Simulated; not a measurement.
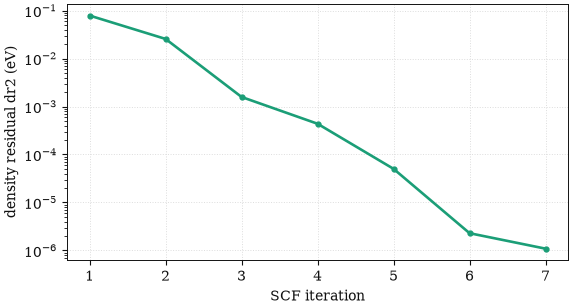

The plot shows the SCF iterations of a calculation: density residual dr2. The starting density is a sum of atomic densities corrected by a trained network.

Program: an electronic-structure code.

```
crystal:
  lattice:
    - [6.9764609887, 0.0, 0.0]
    - [0.0, 6.9764609887, 0.0]
    - [0.0, 0.0, 3.6070281186]
  atoms:
    - { symbol: Hf, position: [0.6738642686, 0.8261357314, 0.5] }
    - { symbol: Hf, position: [0.8261357314, 0.3261357314, 0.5] }
    - { symbol: Hf, position: [0.3261357314, 0.1738642686, 0.5] }
    - { symbol: Hf, position: [0.1738642686, 0.6738642686, 0.5] }
    - { symbol: Hf, position: [0.4946226289, 0.5163385403, 0.0] }
    - { symbol: Hf, position: [0.0, 0.0, 0.0] }
    - { symbol: Si, position: [0.6238117757, 0.1238117757, 0.0] }
    - { symbol: Si, position: [0.8761882243, 0.6238117757, 0.0] }
    - { symbol: Si, position: [0.1238117757, 0.3761882243, 0.0] }
    - { symbol: Si, position: [0.3761882243, 0.8761882243, 0.0] }
basis:
  ecutwfc: 420
kpoints:
  mp_grid: { grid: [6, 6, 12] }
hamiltonian:
  xc: pbesol
scf:
  occupations: { method: gaussian, width: 0.15 }
output:
  forces: true
  stress: true
  eigenvalues: true
```

Command:
```bash
dft run input.yaml --threads 2 --pin off --max-ram 5120MiB --backend cpu --events-out ev --progress --plain --runs-dir out
```

Question: Was self-consistency reached?

Answer: It did not finish: the time limit cut it off after 7 iterations. The residual is still falling at the last step (down to 1.1 × 10⁻⁶).

Run time: the PBEsol single point behind this (10 atoms in its input) was stopped at its time limit after 1.9 min of wall time on 2 threads of Arm Neoverse V2, with a peak memory of 1.7 GiB. The host was shared with other jobs. The program was a development build.
